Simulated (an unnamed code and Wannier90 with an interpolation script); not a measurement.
# What G₀W₀ does to the density of states of KMgH₃

KMgH₃ in the cubic space group Pm3̄m; a = 4.025 Å. LDA levels and G₀W₀ quasiparticle levels, both computed with the unnamed code and interpolated to a dense mesh through Wannier functions; each level is drawn as a Gaussian (σ = 0.29 eV), and only the bands next to the gap are shown, the empty ones as far up as the interpolation can be trusted.

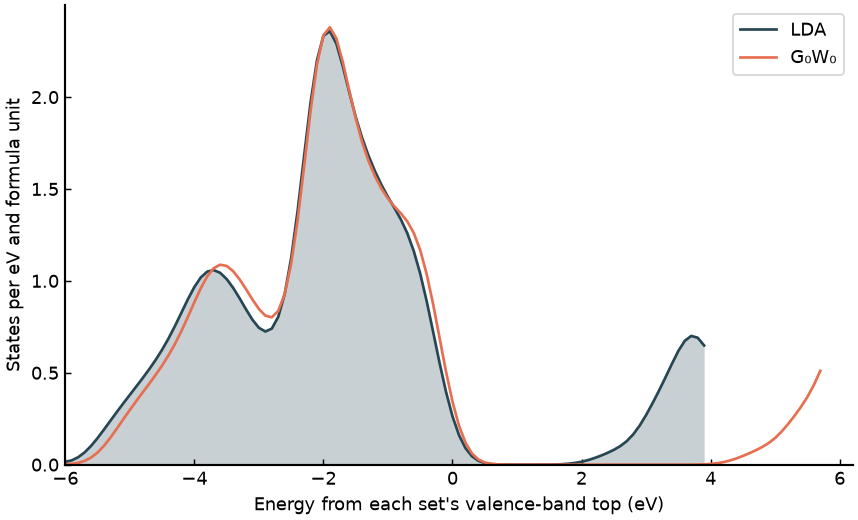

The quasiparticle correction widens the gap from 2.06 to 4.32 eV. The filled bands in the plot are 5.63 eV wide in LDA and 5.40 eV in G₀W₀. With larger bases and denser meshes the G₀W₀ gap would still shift a little. It also depends on the LDA levels that it starts from.

Wall times in the study that this comes from, which may hold more runs than are used here (LDA, KMgH3, 5 atoms), on shared hosts:

| program | run | k-mesh | cutoff | empty bands | screening cutoff | frequencies | hardware | wall time |
| --- | --- | --- | --- | --- | --- | --- | --- | --- |
| unnamed code | G0W0 | 4×4×4 | 420 eV | 245 | 140 eV | contour deformation | 4 threads of Arm Neoverse V1 | 26 s |

Each time is that of one step. Some steps read the files of earlier runs, which need not all be listed here.
